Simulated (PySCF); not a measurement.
# [PH4]+ (phosphonium): r2SCAN/STO-6G

Aim: the vertical ionisation energy of [PH4]+ (phosphonium) at r2SCAN/STO-6G, from 2 runs. Input form: a Python script.

The results are computed with PySCF 2.14.0.

15 further runs of the same task are left out: 2 that didn't finish, 13 set aside as unsound or not needed.

## 1. The structure to begin with

The species is [PH4]+ (5 atoms), meant as a singlet with charge +1. As SMILES, `[PH4+]`. The shape is that of a GFN2-xTB optimisation.

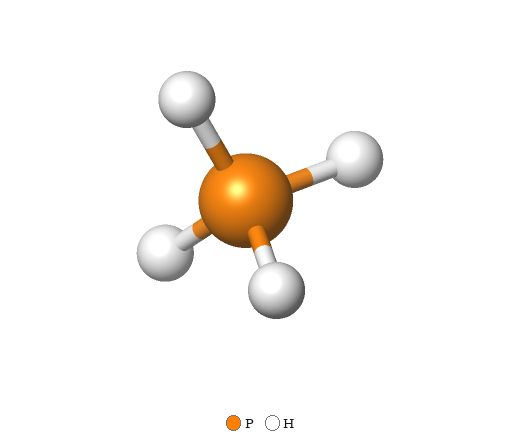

Viewed from a chosen angle; phosphorus orange, hydrogen white.

## 2. A single-point energy at r2SCAN/STO-6G

Contents of job.py:

```python
from pyscf import gto, dft

system = gto.M(
    atom='''
P     -0.000038     0.000000     0.000094
H      2.565228    -0.115897     0.397693
H     -1.166566    -1.920056     1.305820
H     -0.494844    -0.252751    -2.538545
H     -0.903762     2.288723     0.834938
''',
    basis='sto-6g',
    unit='bohr',
    verbose=3,
    max_memory=1860,
    spin=0,
    charge=1,
)

ks = dft.RKS(system)
ks.xc = 'r2scan'
ks.grids.level = 5
ks.conv_tol = 1e-10
ks.kernel()
if not ks.converged:
    ks = ks.newton().run(ks.mo_coeff, ks.mo_occ)

e_tot = ks.e_tot
print(f'total energy: {e_tot:.8f} hartree')
```

Started as:

```bash
$ OMP_NUM_THREADS=1 python job.py
```

The program printed:

```text
converged SCF energy = -342.282201180003
total energy: -342.28220118 hartree
```

It took 2.2 s on 1 thread of Arm Neoverse V1, shared host; peak memory 0.2 GiB.

## 3. Doublet [PH4]2+, same level

Contents of job.py:

```python
from pyscf import gto, dft

system = gto.Mole()
system.atom = '''
P     -0.000038     0.000000     0.000094
H      2.565228    -0.115897     0.397693
H     -1.166566    -1.920056     1.305820
H     -0.494844    -0.252751    -2.538545
H     -0.903762     2.288723     0.834938
'''
system.unit = 'bohr'
system.spin = 1
system.max_memory = 1860
system.basis = 'sto-6g'
system.verbose = 4
system.charge = 2
system.build()

calc0 = dft.UKS(system)
calc0.xc = 'r2scan'
calc0.grids.level = 5
calc0.conv_tol = 1e-10
calc0.kernel()
if not calc0.converged:
    calc0 = calc0.newton().run(calc0.mo_coeff, calc0.mo_occ)

energy = calc0.e_tot
print('Final energy', energy)
```

Started as:

```bash
$ OMP_NUM_THREADS=1 python job.py
```

The program printed:

```text
PySCF version 2.14.0

[INPUT] num. atoms = 5
[INPUT] num. electrons = 17
[INPUT] charge = 2
[INPUT] spin (= nelec alpha-beta = 2S) = 1
[INPUT] symmetry False subgroup None
[INPUT] Mole.unit = bohr
[INPUT] Symbol           X                Y                Z      unit          X                Y                Z       unit  Magmom
[INPUT]  1 P     -0.000020108734   0.000000000000   0.000049742658 AA   -0.000038000000   0.000000000000   0.000094000000 Bohr   0.0
[INPUT]  2 H      1.357460198414  -0.061330051214   0.210450072542 AA    2.565228000000  -0.115897000000   0.397693000000 Bohr   0.0
[INPUT]  3 H     -0.617320142234  -1.016049878890   0.691010185564 AA   -1.166566000000  -1.920056000000   1.305820000000 Bohr   0.0
[INPUT]  4 H     -0.261860167760  -0.133750069237  -1.343340162895 AA   -0.494844000000  -0.252751000000  -2.538545000000 Bohr   0.0
[INPUT]  5 H     -0.478250254495   1.211140053708   0.441830162131 AA   -0.903762000000   2.288723000000   0.834938000000 Bohr   0.0

nuclear repulsion = 24.5037922029163
number of shells = 9
number of NR pGTOs = 78
number of NR cGTOs = 13
basis = sto-6g
ecp = {}

******** <class 'pyscf.dft.uks.UKS'> ********
method = UKS
initial guess = minao
damping factor = 0
level_shift factor = 0
DIIS = <class 'pyscf.scf.diis.CDIIS'>
diis_start_cycle = 1
diis_space = 8
diis_damp = 0
SCF conv_tol = 1e-10
SCF conv_tol_grad = None
SCF max_cycles = 50
direct_scf = True
direct_scf_tol = 1e-13
number electrons alpha = 9  beta = 8
XC library pyscf.dft.libxc version 7.0.0
    S. Lehtola, C. Steigemann, M. J.T. Oliveira, and M. A.L. Marques.,  SoftwareX 7, 1–5 (2018)
XC functionals = r2scan
    J. W. Furness, A. D. Kaplan, J. Ning, J. P. Perdew, and J. Sun.,  J. Phys. Chem. Lett. 11, 8208-8215 (2020)
    J. W. Furness, A. D. Kaplan, J. Ning, J. P. Perdew, and J. Sun.,  J. Phys. Chem. Lett. 11, 9248-9248 (2020)
    J. W. Furness, A. D. Kaplan, J. Ning, J. P. Perdew, and J. Sun.,  J. Phys. Chem. Lett. 11, 8208-8215 (2020)
    J. W. Furness, A. D. Kaplan, J. Ning, J. P. Perdew, and J. Sun.,  J. Phys. Chem. Lett. 11, 9248-9248 (2020)
radial grids:
    Treutler-Ahlrichs [JCP 102, 346 (1995); DOI:10.1063/1.469408] (M4) radial grids

becke partition: Becke, JCP 88, 2547 (1988); DOI:10.1063/1.454033
pruning grids: <function nwchem_prune>
grids dens level: 5
symmetrized grids: False
atomic radii adjust function: <function treutler_atomic_radii_adjust>
small_rho_cutoff = 0
Set gradient conv threshold to 1e-05
tot grids = 137752
init E= -342.316334563042
[... the frontier-level lines of each cycle are left out ...]



cycle= 1 E= -341.395121309732  delta_E= 0.921  |g|= 0.243  |ddm|= 1.55
cycle= 2 E= -341.407636378779  delta_E= -0.0125  |g|= 0.174  |ddm|= 1.09
cycle= 3 E= -341.436350300757  delta_E= -0.0287  |g|= 0.0726  |ddm|= 0.924
cycle= 4 E= -341.443265197044  delta_E= -0.00691  |g|= 0.0418  |ddm|= 0.59
cycle= 5 E= -341.445891630695  delta_E= -0.00263  |g|= 0.00901  |ddm|= 0.197
cycle= 6 E= -341.445886071452  delta_E= 5.56e-06  |g|= 0.00885  |ddm|= 0.0751
cycle= 7 E= -341.445996249759  delta_E= -0.00011  |g|= 0.00439  |ddm|= 0.05
cycle= 8 E= -341.446013067521  delta_E= -1.68e-05  |g|= 0.00258  |ddm|= 0.00625
cycle= 9 E= -341.446018534654  delta_E= -5.47e-06  |g|= 0.00158  |ddm|= 0.00279
cycle= 10 E= -341.446021420901  delta_E= -2.89e-06  |g|= 0.000578  |ddm|= 0.00298
cycle= 11 E= -341.446021856891  delta_E= -4.36e-07  |g|= 6.12e-05  |ddm|= 0.00143
cycle= 12 E= -341.446021861754  delta_E= -4.86e-09  |g|= 9.6e-06  |ddm|= 0.000194
cycle= 13 E= -341.446021861875  delta_E= -1.21e-10  |g|= 6.53e-07  |ddm|= 2.58e-05
cycle= 14 E= -341.446021861875  delta_E= -4.55e-13  |g|= 7.62e-07  |ddm|= 3.06e-06
Extra cycle  E= -341.446021861872  delta_E= 3.47e-12  |g|= 1.46e-06  |ddm|= 9.47e-06
converged SCF energy = -341.446021861872  <S^2> = 0.75223626  2S+1 = 2.002235
Final energy -341.44602186187166
```

Run time: 5.7 s. Hardware: 1 thread of Arm Neoverse V1, shared host; peak memory 0.22 GiB.

## 4. Outcome

At r2SCAN/STO-6G:

| quantity | value |
| --- | --- |
| singlet [PH4]+: total energy | -342.28220 Eh |
| singlet [PH4]+: HOMO energy | -18.33 eV |
| singlet [PH4]+: LUMO energy | -1.92 eV |
| singlet [PH4]+: HOMO–LUMO gap | 16.40 eV |
| doublet [PH4]2+: total energy | -341.44602 Eh |
| doublet [PH4]2+: HOMO energy (highest over α and β) | -27.55 eV |
| doublet [PH4]2+: LUMO energy (lowest over α and β) | -27.06 eV |
| doublet [PH4]2+: ⟨S²⟩ | 0.752 |
| vertical ionisation energy (to the doublet dication) | 22.754 eV |

What this shows: The vertical ionisation energy comes to 22.75 eV (2195 kJ/mol). −ε(HOMO) before ionisation, 18.33 eV, is 4.43 eV below this ionisation energy. In a minimal basis such a difference can be off by several eV, whatever the method.
